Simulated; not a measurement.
# SiH₄S₂: one molecule under many settings

Aim: run SiH₄S₂ under a spread of inputs, and see what each costs and gives.

Program: an electronic-structure code, Gaussian basis. Level of theory: the settings change from run to run. These are calculated values, not measurements.

### 1 The relaxed structure

The structure was relaxed beforehand with PBE0-D4 in a triple-zeta def2 set.

SMILES `[SiH3]SS`, 7 atoms, charge 0, spin multiplicity 1.

Atoms are counted from 1 here; the program's logs count them from 0.

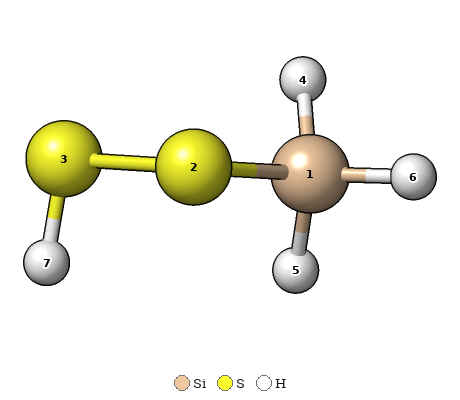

The structure; silicon light orange, sulfur yellow, hydrogen white; atoms are numbered from 1 in the order of the file.

### 2 r2SCAN50/cc-pVTZ-DK

This run has coordinates scaled by 1.05.

Contents of in.yaml:

```yaml
crystal:
  periodic: [false, false, false]
  atoms:
    - {symbol: Si, position_ang: [-0.866702, 0.552059, -0.216340]}
    - {symbol: S, position_ang: [0.442382, -0.083036, 1.500749]}
    - {symbol: S, position_ang: [1.453043, -1.708284, 0.481839]}
    - {symbol: H, position_ang: [-1.761735, -0.634529, -0.678632]}
    - {symbol: H, position_ang: [0.014079, 1.043176, -1.404381]}
    - {symbol: H, position_ang: [-1.745960, 1.723815, 0.322989]}
    - {symbol: H, position_ang: [2.529256, -0.964602, -0.054105]}
basis:
  gaussian: {orbitals: cc-pVTZ-DK}
hamiltonian: {xc: {name: r2SCAN50}}
```

Started as:

```bash
dft run in.yaml --threads 2 --pin off --events-out ev --progress --plain --max-ram 4352MiB
```

The log of the run:

```text
Functional definition: r2SCAN50
  name "r2SCAN50"
  cite "Bursch, Neugebauer, Ehlert & Grimme, J. Chem. Phys. 156, 134105 (2022) doi:10.1063/5.0086040"
  cite "Furness, Kaplan, Ning, Perdew & Sun, J. Phys. Chem. Lett. 11, 8208 (2020) doi:10.1021/acs.jpclett.0c02405"
  cite "Furness, Kaplan, Ning, Perdew & Sun, J. Phys. Chem. Lett. 11, 9248 (2020) doi:10.1021/acs.jpclett.0c03077"
  parent r2scan
  parameter a = 0.5
  parameter k0 = 0.174
  parameter k1 = 0.065
  parameter a1 = 4.9479
  exchange = (1 - a)*r2scan_x(k0 = k0, k1 = k1, a1 = a1) + a*exact_x
  correlation = r2scan_c
1220 factors; their error is unknown
mean field evaluation 1: about -29687.0943 eV, gradient 8.5e0 eV
mean field evaluation 2: about -29687.3441 eV, gradient 3.0e0 eV
mean field evaluation 4: about -29687.3719 eV, gradient 3.7e-1 eV
mean field evaluation 8: about -29687.5315 eV, gradient 2.4e-2 eV
mean field -29687.53148422 eV, -1090.9966591134 hartree, gradient 3.0e-5 eV, S^2 0.000000; 0 other end points of the search recorded, 0 dependent functions left out
reference -29687.53149081 eV, -1090.9966593556 hartree; 25, 25 occupied and 133, 133 virtual orbitals, 1220 factors
Total energy: -29687.53149081 eV, -1090.9966593556 hartree
Relativity: scalar
```

It took 4.4 s on 2 threads of Arm Neoverse V1, shared host; peak memory 0.28 GiB.

### 3 B3LYP5/def2-SVPD

Contents of in.yaml:

```yaml
crystal:
  periodic: [false, false, false]
  atoms:
    - {symbol: Si, position_ang: [-0.825430, 0.525771, -0.206038]}
    - {symbol: S, position_ang: [0.421317, -0.079082, 1.429285]}
    - {symbol: S, position_ang: [1.383851, -1.626938, 0.458894]}
    - {symbol: H, position_ang: [-1.677843, -0.604313, -0.646316]}
    - {symbol: H, position_ang: [0.013409, 0.993501, -1.337506]}
    - {symbol: H, position_ang: [-1.662819, 1.641728, 0.307609]}
    - {symbol: H, position_ang: [2.408816, -0.918668, -0.051529]}
basis:
  gaussian: {orbitals: def2-SVPD}
hamiltonian: {xc: {name: B3LYP5}}
output: {forces: true}
```

Same command.

The log of the run, cut to the lines that bear on the results:

```text
Functional definition: B3LYP5
  name "B3LYP5"
  cite "Stephens, Devlin, Chabalowski & Frisch, J. Phys. Chem. 98, 11623 (1994) doi:10.1021/j100096a001"
  cite "Becke, Phys. Rev. A 38, 3098 (1988) doi:10.1103/PhysRevA.38.3098"
  cite "Lee, Yang & Parr, Phys. Rev. B 37, 785 (1988) doi:10.1103/PhysRevB.37.785"
  cite "Vosko, Wilk & Nusair, Can. J. Phys. 58, 1200 (1980) doi:10.1139/p80-159"
[...]
1038 factors; integrals over basis functions are off by at most 9.2e-4 eV
[...]
mean field -29601.30202135 eV, -1087.8277848015 hartree, gradient 3.8e-5 eV, S^2 0.000000; 0 other end points of the search recorded, 0 dependent functions left out
[...]
reference -29601.30229006 eV, -1087.8277946763 hartree; 25, 25 occupied and 85, 85 virtual orbitals, 1038 factors
Total energy: -29601.30229006 eV, -1087.8277946763 hartree
Atom 0 at    -0.825430     0.525771    -0.206038 Å, force    -0.346848     0.212723    -0.345678 eV/Å
Atom 1 at     0.421317    -0.079082     1.429285 Å, force    -0.125503     0.493958     0.768300 eV/Å
Atom 2 at     1.383851    -1.626938     0.458894 Å, force     0.279509    -0.865257    -0.253980 eV/Å
Atom 3 at    -1.677843    -0.604313    -0.646316 Å, force    -0.047616    -0.058411    -0.024646 eV/Å
Atom 4 at     0.013409     0.993501    -1.337506 Å, force     0.044424     0.022750    -0.061345 eV/Å
Atom 5 at    -1.662819     1.641728     0.307609 Å, force    -0.046181     0.062365     0.032905 eV/Å
Atom 6 at     2.408816    -0.918668    -0.051529 Å, force     0.242215     0.131871    -0.115556 eV/Å
Dipole moment:     0.017002     0.130667    -0.216349 e Å
```

Wall time 2.5 s (2 threads of Arm Neoverse V1, shared host).

Largest force 0.944 eV/Å, dipole 1.22 D.

### 4 wB97/cc-pVDZ

This run has atoms shaken by 0.15 Å.

Contents of in.yaml:

```yaml
crystal:
  periodic: [false, false, false]
  atoms:
    - {symbol: Si, position_ang: [-0.845191, 0.451458, -0.272961]}
    - {symbol: S, position_ang: [0.471005, -0.312746, 1.709132]}
    - {symbol: S, position_ang: [1.482918, -1.405981, 0.473253]}
    - {symbol: H, position_ang: [-1.558838, -0.747029, -0.627386]}
    - {symbol: H, position_ang: [0.090584, 0.842767, -1.240845]}
    - {symbol: H, position_ang: [-1.810561, 1.506233, 0.378553]}
    - {symbol: H, position_ang: [2.381278, -0.900783, 0.321083]}
basis:
  gaussian: {orbitals: cc-pVDZ}
hamiltonian: {xc: {name: wB97}}
output: {forces: true}
```

The command is unchanged.

The log of the run, cut to the lines that bear on the results:

```text
Functional definition: wB97
  name "wB97"
  cite "Chai & Head-Gordon, J. Chem. Phys. 128, 084106 (2008) doi:10.1063/1.2834918"
  cite "Becke, J. Chem. Phys. 107, 8554 (1997) doi:10.1063/1.475007"
[...]
  # The coefficients of nought are those of the uniform gas.
[...]
      + integral(e_c_pw_opposite_spin*poly(b97_u_opposite, 1, cos1, cos2, cos3, cos4))
972 factors; their error is unknown
305 factors; integrals over basis functions are off by at most 2.1e-5 eV
[...]
mean field -29609.78165847 eV, -1088.1394057179 hartree, gradient 3.1e-5 eV, S^2 0.000000; 0 other end points of the search recorded, 0 dependent functions left out
[...]
reference -29609.78164977 eV, -1088.1394053983 hartree; 25, 25 occupied and 49, 49 virtual orbitals, 972 factors
Total energy: -29609.78164977 eV, -1088.1394053983 hartree
Atom 0 at    -0.845191     0.451458    -0.272961 Å, force    -0.513581     0.226696     4.868242 eV/Å
Atom 1 at     0.471005    -0.312746     1.709132 Å, force    -2.967694     3.010530    -0.443457 eV/Å
Atom 2 at     1.482918    -1.405981     0.473253 Å, force   -14.745350   -12.582525     0.643396 eV/Å
Atom 3 at    -1.558838    -0.747029    -0.627386 Å, force    -0.494785    -0.810422    -0.367068 eV/Å
Atom 4 at     0.090584     0.842767    -1.240845 Å, force     1.211167     0.770624    -1.210606 eV/Å
Atom 5 at    -1.810561     1.506233     0.378553 Å, force     0.729990    -0.609115    -0.901791 eV/Å
Atom 6 at     2.381278    -0.900783     0.321083 Å, force    16.780253     9.994213    -2.588716 eV/Å
Dipole moment:    -0.111935     0.328647    -0.482307 e Å
```

It took 3.4 s on 2 threads of Arm Neoverse V1, shared host.

Largest force 19.702 eV/Å, dipole 2.85 D.

### 5 wB97X/cc-pVTZ

This run has multiplicity 3, restricted open-shell orbitals, high accuracy.

Contents of in.yaml:

```yaml
crystal:
  periodic: [false, false, false]
  atoms:
    - {symbol: Si, position_ang: [-0.825430, 0.525771, -0.206038]}
    - {symbol: S, position_ang: [0.421317, -0.079082, 1.429285]}
    - {symbol: S, position_ang: [1.383851, -1.626938, 0.458894]}
    - {symbol: H, position_ang: [-1.677843, -0.604313, -0.646316]}
    - {symbol: H, position_ang: [0.013409, 0.993501, -1.337506]}
    - {symbol: H, position_ang: [-1.662819, 1.641728, 0.307609]}
    - {symbol: H, position_ang: [2.408816, -0.918668, -0.051529]}
basis:
  gaussian: {orbitals: cc-pVTZ}
magnetization: {spin_polarized: false, initial_magnetization: 2}
hamiltonian: {xc: {name: wB97X}}
accuracy: high
output: {forces: true}
```

Same command.

The log of the run, cut to the lines that bear on the results:

```text
Functional definition: wB97X
  name "wB97X"
  cite "Chai & Head-Gordon, J. Chem. Phys. 128, 084106 (2008) doi:10.1063/1.2834918"
  cite "Becke, J. Chem. Phys. 107, 8554 (1997) doi:10.1063/1.475007"
[...]
  # The coefficients of nought are those of the uniform gas.
[...]
      + exact_x_lr(omega)
[...]
      + integral(e_c_pw_opposite_spin*poly(b97_u_opposite, 1, cos1, cos2, cos3, cos4))
2740 factors; integrals over basis functions are off by at most 3.2e-9 eV
439 factors; integrals over basis functions are off by at most 1.9e-9 eV
[...]
mean field -29610.87004732 eV, -1088.1794032705 hartree, gradient 8.0e-8 eV, S^2 2.000000; 2 other end points of the search recorded, 0 dependent functions left out
[...]
reference -29610.87004455 eV, -1088.1794031687 hartree; 26, 24 occupied and 132, 134 virtual orbitals, 2740 factors
Total energy: -29610.87004455 eV, -1088.1794031687 hartree
Atom 0 at    -0.825430     0.525771    -0.206038 Å, force     0.056380     0.322905     0.475112 eV/Å
Atom 1 at     0.421317    -0.079082     1.429285 Å, force    -2.933662     4.304161     2.428740 eV/Å
Atom 2 at     1.383851    -1.626938     0.458894 Å, force     2.986069    -4.433656    -2.604291 eV/Å
Atom 3 at    -1.677843    -0.604313    -0.646316 Å, force     0.019493    -0.020906    -0.035614 eV/Å
Atom 4 at     0.013409     0.993501    -1.337506 Å, force    -0.007853    -0.035771    -0.051785 eV/Å
Atom 5 at    -1.662819     1.641728     0.307609 Å, force     0.010109    -0.099182    -0.146925 eV/Å
Atom 6 at     2.408816    -0.918668    -0.051529 Å, force    -0.130536    -0.037550    -0.065237 eV/Å
Dipole moment:     0.172793    -0.046666    -0.318503 e Å
```

It took 2.3 min on 2 threads of Arm Neoverse V1, shared host; peak memory 1.3 GiB.

Largest force 5.946 eV/Å, dipole 1.75 D.

### 6 r2SCAN/def2-SVPD

Set apart from the defaults: charge +1, multiplicity 2, relativity set to none, the search for lower states set to light.

Changes to in.yaml since step 5:

```diff
@@ -11,6 +11,7 @@
 basis:
-  gaussian: {orbitals: cc-pVTZ}
-magnetization: {spin_polarized: false, initial_magnetization: 2}
-hamiltonian: {xc: {name: wB97X}}
-accuracy: high
+  gaussian: {orbitals: def2-SVPD}
+total_charge: 1
+magnetization: {spin_polarized: true, initial_magnetization: 1}
+hamiltonian: {xc: {name: r2SCAN}, pseudopotentials: {relativity: none}}
+scf: {lower_state_search: light}
 output: {forces: true}
```

Same command.

The log of the run, cut to the lines that bear on the results:

```text
Functional definition: r2SCAN
  name "r2SCAN"
  cite "Furness, Kaplan, Ning, Perdew & Sun, J. Phys. Chem. Lett. 11, 8208 (2020) doi:10.1021/acs.jpclett.0c02405"
  cite "Furness, Kaplan, Ning, Perdew & Sun, J. Phys. Chem. Lett. 11, 9248 (2020) doi:10.1021/acs.jpclett.0c03077"
  parent r2scan
[...]
1024 factors; their error is unknown
[...]
mean field -29593.30220945 eV, -1087.5337971366 hartree, gradient 1.6e-6 eV, S^2 0.754064; 5 other end points of the search recorded, 0 dependent functions left out
[...]
reference -29593.30225606 eV, -1087.5337988493 hartree; 25, 24 occupied and 85, 86 virtual orbitals, 1024 factors
Total energy: -29593.30225606 eV, -1087.5337988493 hartree
Atom 0 at    -0.825430     0.525771    -0.206038 Å, force    -0.973492     1.069475    -1.753772 eV/Å
Atom 1 at     0.421317    -0.079082     1.429285 Å, force     0.351016    -0.947358     0.936909 eV/Å
Atom 2 at     1.383851    -1.626938     0.458894 Å, force    -0.051904    -0.225053     0.954044 eV/Å
Atom 3 at    -1.677843    -0.604313    -0.646316 Å, force     0.168320    -0.289981     0.249582 eV/Å
Atom 4 at     0.013409     0.993501    -1.337506 Å, force     0.193221    -0.049529    -0.007606 eV/Å
Atom 5 at    -1.662819     1.641728     0.307609 Å, force     0.196397     0.026461     0.359751 eV/Å
Atom 6 at     2.408816    -0.918668    -0.051529 Å, force     0.116443     0.415985    -0.738908 eV/Å
Dipole moment:     0.258199    -0.042199    -0.241294 e Å
```

Run time: 31 s. Hardware: 2 threads of Arm Neoverse V1, shared host; peak memory 0.31 GiB.

Largest force 2.273 eV/Å, ⟨S²⟩ 0.754.

(Continued in part 2 of 2.)
